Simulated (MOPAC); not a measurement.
# PM7 run of C4H10S (1-butanethiol)

What is the adiabatic ionisation energy of C4H10S (1-butanethiol) at PM7? 

Program for the calculation: MOPAC 23.2.5.

3 further runs of the same task are left out: 3 set aside as unsound or not needed.

**Measured values to compare with.**

CRC Handbook of Chemistry and Physics quotes, for the gas at 298.15 K: heat of formation -21 kcal/mol.

The runs below are set against these values where they give the same quantity.

## (1) The system as given

C4H10S: 15 atoms, total charge 0, spin state singlet. SMILES: `CCCCS`. All atoms were displaced at random from a relaxed shape. The run starts from this shape.

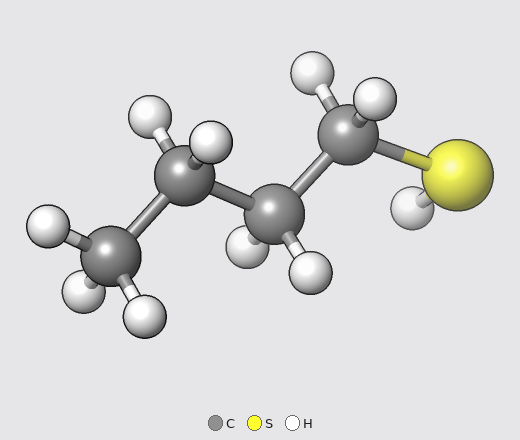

The structure, seen from a chosen angle (carbon grey, sulfur yellow, hydrogen white).

## (2) A structure relaxation at PM7

mol.mop reads:

```
PM7 BONDS PRECISE CHARGE=0 GNORM=0.01 DISP CYCLES=300 AUX(PRECISION=9) THREADS=1

CCCCS
C     -2.173955     0.031912     0.144067
C     -0.854413     0.011597    -0.596913
C      0.355160     0.089702     0.358021
C      1.667366     0.079620    -0.369733
S      3.132289     0.226871     0.679845
H     -2.254983    -0.793196     0.856739
H     -3.011915    -0.023183    -0.566121
H     -2.280627     0.943907     0.758952
H     -0.766584    -0.892003    -1.197752
H     -0.806841     0.864148    -1.296238
H      0.291268    -0.750082     1.041264
H      0.284643     1.009068     0.959320
H      1.750351     0.889972    -1.081853
H      1.759950    -0.857230    -1.001686
H      2.941822    -0.906581     1.401917
```

Run with:

```sh
$ mopac mol.mop
```

mol.out:

```text
MOPAC v23.2.5
PM7 CALCULATION RESULTS
[...]
 *  GNORM      - EXIT WHEN GRADIENT NORM DROPS BELOW 0.010
[...]
           Empirical Formula: C4 H10 S  =    15 atoms
      MOLECULAR POINT GROUP   :   C1
[...]
 CYCLE:     1 TIME:   0.008 TIME LEFT:  2.00D  GRAD.:    56.920 HEAT: -19.47617
[...]
 CYCLE:    51 TIME:   0.008 TIME LEFT:  2.00D  GRAD.:     0.008 HEAT: -21.61106
[...]
     SCF FIELD WAS ACHIEVED
[...]
                              SUM =        -21.61106 KCAL/MOL = FINAL HEAT OF FORMATION
          TOTAL ENERGY            =       -803.64339 EV
          ELECTRONIC ENERGY       =      -3252.12325 EV
          CORE-CORE REPULSION     =       2448.47985 EV
          COSMO AREA              =        142.34 SQUARE ANGSTROMS
          COSMO VOLUME            =        131.57 CUBIC ANGSTROMS
          GRADIENT NORM           =          0.00826          =       0.00213 PER ATOM
          IONIZATION POTENTIAL    =          8.860991 EV
          HOMO LUMO ENERGIES (EV) =         -8.861 -0.237
          NO. OF FILLED LEVELS    =         16
          MOLECULAR WEIGHT        =         90.1830         POINT GROUP:  C1
[...]
                             CARTESIAN COORDINATES
   1    C       -2.165020062     0.034438288     0.152857170
   2    C       -0.839068106     0.017135003    -0.606431524
   3    C        0.347372567     0.091312828     0.368823105
   4    C        1.662375090     0.067247825    -0.402334381
   5    S        3.129105737     0.219879652     0.690860876
   6    H       -2.248414290    -0.817285183     0.837272708
   7    H       -3.016708266    -0.013379856    -0.535447035
   8    H       -2.275580586     0.948048055     0.748195451
   9    H       -0.768693620    -0.899082631    -1.222621368
  10    H       -0.799962977     0.865099860    -1.316447207
  11    H        0.287092313    -0.750507761     1.085151162
  12    H        0.263992261     1.012447178     0.980759748
  13    H        1.717772677     0.919228679    -1.108989913
[...]
              NET ATOMIC CHARGES AND DIPOLE CONTRIBUTIONS
  ATOM NO.   TYPE          CHARGE      No. of ELECS.   s-Pop       p-Pop       d-Pop
    1          C          -0.438034        4.4380     1.05185     3.38619
    2          C          -0.251286        4.2513     1.05609     3.19519
    3          C          -0.272927        4.2729     1.06044     3.21249
    4          C          -0.308117        4.3081     1.08123     3.22689
    5          S          -0.202100        6.2021     1.88596     4.18903     0.12711
    6          H           0.143551        0.8564     0.85645
    7          H           0.143806        0.8562     0.85619
    8          H           0.144972        0.8550     0.85503
    9          H           0.135233        0.8648     0.86477
   10          H           0.136938        0.8631     0.86306
   11          H           0.139718        0.8603     0.86028
   12          H           0.152380        0.8476     0.84762
[...]
 DIPOLE           X         Y         Z       TOTAL
 POINT-CHG.    -1.354    -0.774    -0.197     1.572
 HYBRID        -0.486    -0.367    -0.079     0.614
 SUM           -1.840    -1.141    -0.276     2.182
[...]
 * JOB ENDED NORMALLY *
[...]
```

Wall time 0.34 s (1 thread of Arm Neoverse N1, shared host).

Steps, from the record of the run:

```csv
step,energy from the first frame kept (eV),largest force (eV/Å)
0,0.0000,1.4815
3,-0.0794,0.5099
6,-0.0893,0.1381
9,-0.0912,0.0801
12,-0.0921,0.0492
15,-0.0924,0.0278
18,-0.0925,0.0113
21,-0.0925,0.0032
24,-0.0926,0.0024
27,-0.0926,0.0018
30,-0.0926,0.0021
33,-0.0926,0.0027
36,-0.0926,0.0015
39,-0.0926,0.0018
42,-0.0926,0.0022
45,-0.0926,0.0005
48,-0.0926,0.0006
50,-0.0926,0.0002
```

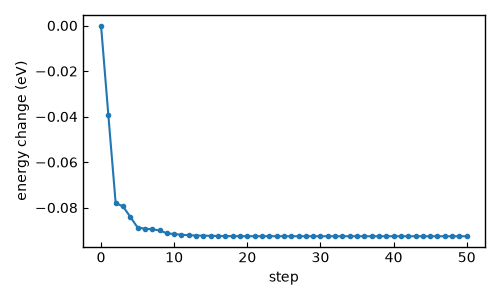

Energy along the run.

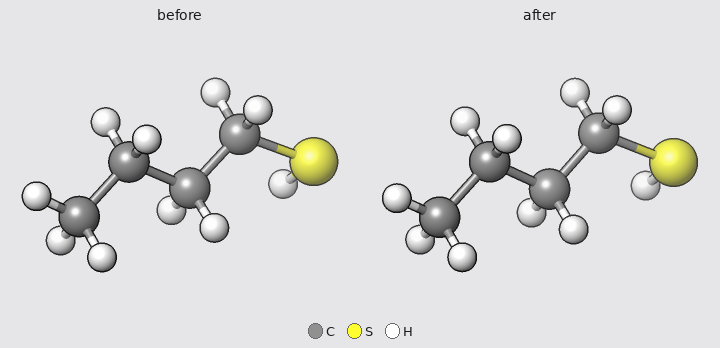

Before and after, at one scale.

After the run. Bond lengths: C1–C2 1.528 Å, C2–C3 1.538 Å, C3–C4 1.525 Å, C4–S5 1.836 Å, C1–H6 1.096 Å, C1–H7 1.096 Å, C1–H8 1.096 Å, C2–H9 1.106 Å, C2–H10 1.107 Å, C3–H11 1.107 Å, C3–H12 1.109 Å, C4–H13 1.108 Å, C4–H14 1.105 Å, S5–H15 1.338 Å. Some angles: C1–C2–C3 110.7°, C2–C3–C4 110.1°, C3–C4–S5 112.7°, C1–C2–H9 110.0°, C1–C2–H10 109.9°, C3–C2–H9 110.1°, C3–C2–H10 110.0°, C2–C1–H6 111.6°, C2–C1–H7 111.2°, C2–C1–H8 111.5°.

## (3) The doublet cation: a structure relaxation at PM7

run.mop reads:

```
DISP GNORM=0.05 CYCLES=300 DOUBLET CHARGE=1 UHF PM7 AUX(PRECISION=6) T=10M THREADS=1
PM7 optimise

C     -2.165020 1     0.034438 1     0.152857 1
C     -0.839068 1     0.017135 1    -0.606432 1
C      0.347373 1     0.091313 1     0.368823 1
C      1.662375 1     0.067248 1    -0.402334 1
S      3.129106 1     0.219880 1     0.690861 1
H     -2.248414 1    -0.817285 1     0.837273 1
H     -3.016708 1    -0.013380 1    -0.535447 1
H     -2.275581 1     0.948048 1     0.748195 1
H     -0.768694 1    -0.899083 1    -1.222621 1
H     -0.799963 1     0.865100 1    -1.316447 1
H      0.287092 1    -0.750508 1     1.085151 1
H      0.263992 1     1.012447 1     0.980760 1
H      1.717773 1     0.919229 1    -1.108990 1
H      1.746007 1    -0.849482 1    -1.013342 1
H      2.979829 1    -0.881525 1     1.435649 1
```

Run with:

```sh
$ mopac run.mop
```

run.out, shortened:

```text
MOPAC v23.2.5
PM7 CALCULATION RESULTS
[...]
 *  GNORM      - EXIT WHEN GRADIENT NORM DROPS BELOW 0.050
[...]
           Empirical Formula: C4 H10 S  =    15 atoms
      MOLECULAR POINT GROUP   :   C1
[...]
 CYCLE:     1 TIME:   0.016 TIME LEFT: 10.00M  GRAD.:    43.326 HEAT:  177.3832
[...]
 CYCLE:    88 TIME:   0.008 TIME LEFT:  9.99M  GRAD.:     0.049 HEAT:  175.1306
[...]
     SCF FIELD WAS ACHIEVED
[...]
                              SUM =        175.13063 KCAL/MOL = FINAL HEAT OF FORMATION
          TOTAL ENERGY            =       -795.11177 EV
          ELECTRONIC ENERGY       =      -3252.20645 EV
          CORE-CORE REPULSION     =       2457.09469 EV
          COSMO AREA              =        142.01 SQUARE ANGSTROMS
          COSMO VOLUME            =        131.46 CUBIC ANGSTROMS
          GRADIENT NORM           =          0.04912          =       0.01268 PER ATOM
          IONIZATION POTENTIAL    =         15.095216 EV
          ALPHA SOMO LUMO (EV)    =        -15.097 -6.641
          BETA  SOMO LUMO (EV)    =        -15.095 -8.127
          NO. OF ALPHA ELECTRONS  =         16
          NO. OF BETA  ELECTRONS  =         15
          MOLECULAR WEIGHT        =         90.1830         POINT GROUP:  Cs
[...]
                             CARTESIAN COORDINATES
[...]
              NET ATOMIC CHARGES AND DIPOLE CONTRIBUTIONS
  ATOM NO.   TYPE          CHARGE      No. of ELECS.   s-Pop       p-Pop       d-Pop
    1          C          -0.439126        4.4391     1.05178     3.38735
    2          C          -0.248983        4.2490     1.05789     3.19109
    3          C          -0.267954        4.2680     1.06471     3.20325
    4          C          -0.522407        4.5224     1.09433     3.42807
    5          S           0.777296        5.2227     1.83818     3.21381     0.17072
    6          H           0.155010        0.8450     0.84499
    7          H           0.173401        0.8266     0.82660
    8          H           0.154965        0.8450     0.84503
    9          H           0.148659        0.8513     0.85134
   10          H           0.148615        0.8514     0.85139
   11          H           0.159774        0.8402     0.84023
   12          H           0.159556        0.8404     0.84044
[...]
                    (S**2)  =    0.777451
[...]
 * JOB ENDED NORMALLY *
[...]
```

It took 0.67 s on 1 thread of Arm Neoverse N1, shared host.

The path in brief:

```csv
step,energy from the first frame kept (eV),largest force (eV/Å)
0,0.0000,1.4292
4,-0.0645,0.3486
8,-0.0701,0.0843
12,-0.0731,0.0772
16,-0.0756,0.0751
20,-0.0782,0.0714
24,-0.0826,0.0958
28,-0.0863,0.1559
32,-0.0904,0.0329
36,-0.0937,0.0372
40,-0.0945,0.0145
44,-0.0949,0.0336
48,-0.0956,0.0218
52,-0.0964,0.0326
56,-0.0966,0.0729
60,-0.0971,0.0220
64,-0.0974,0.0167
68,-0.0975,0.0081
72,-0.0976,0.0049
76,-0.0976,0.0035
80,-0.0977,0.0093
84,-0.0977,0.0018
87,-0.0977,0.0010
```

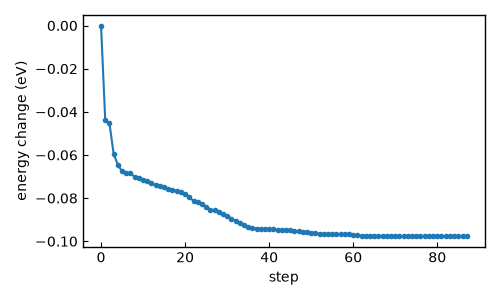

Energy along the run.

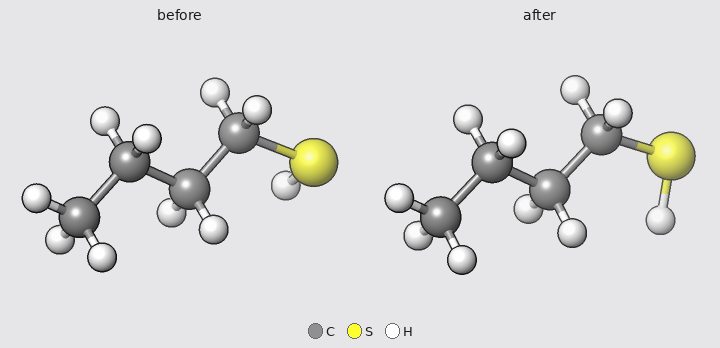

Before and after, at one scale.

After the run. Bond lengths: C1–C2 1.526 Å, C2–C3 1.541 Å, C3–C4 1.532 Å, C4–S5 1.747 Å, C1–H6 1.097 Å, C1–H7 1.101 Å, C1–H8 1.097 Å, C2–H9 1.108 Å, C2–H10 1.108 Å, C3–H11 1.110 Å, C3–H12 1.110 Å, C4–H13 1.130 Å, C4–H14 1.130 Å, S5–H15 1.334 Å. Some angles: C1–C2–C3 110.4°, C2–C3–C4 110.2°, C3–C4–S5 117.0°, C1–C2–H9 109.6°, C1–C2–H10 109.6°, C3–C2–H9 110.6°, C3–C2–H10 110.6°, C2–C1–H6 112.2°, C2–C1–H7 111.0°, C2–C1–H8 112.2°.

## (4) Results

At PM7:

| quantity | value |
| --- | --- |
| run 1, PM7: total energy at the end | -29.53335 Eh |
| run 1, PM7: dipole moment | 2.18 D |
| run 1, PM7: HOMO energy | -8.86 eV |
| run 1, PM7: LUMO energy | -0.24 eV |
| run 1, PM7: HOMO–LUMO gap | 8.62 eV |
| run 1, PM7: dispersion energy | -3.50 kJ/mol |
| run 1, PM7: heat of formation | -21.6 kcal/mol |
| doublet cation: total energy at the end | -29.21982 Eh |
| doublet cation: HOMO energy (over α and β) | -15.10 eV |
| doublet cation: LUMO energy (over α and β) | -8.13 eV |
| doublet cation: dispersion energy | -3.51 kJ/mol |
| doublet cation: heat of formation | 175.1 kcal/mol |
| doublet cation: ⟨S²⟩ | 0.777 |
| adiabatic ionisation energy (to the doublet cation, no zero-point term) | 8.532 eV |

In words: The adiabatic ionisation energy (to the doublet cation, no zero-point term) is 8.53 eV (823 kJ/mol). The optimisation (run 1, PM7) took 50 steps and changed the energy by -0.093 eV. The measured heat of formation at 298 K is -21.0 kcal/mol (CRC Handbook of Chemistry and Physics); the method is off by -0.6 kcal/mol. The optimisation (doublet cation) took 87 steps and changed the energy by -0.098 eV.
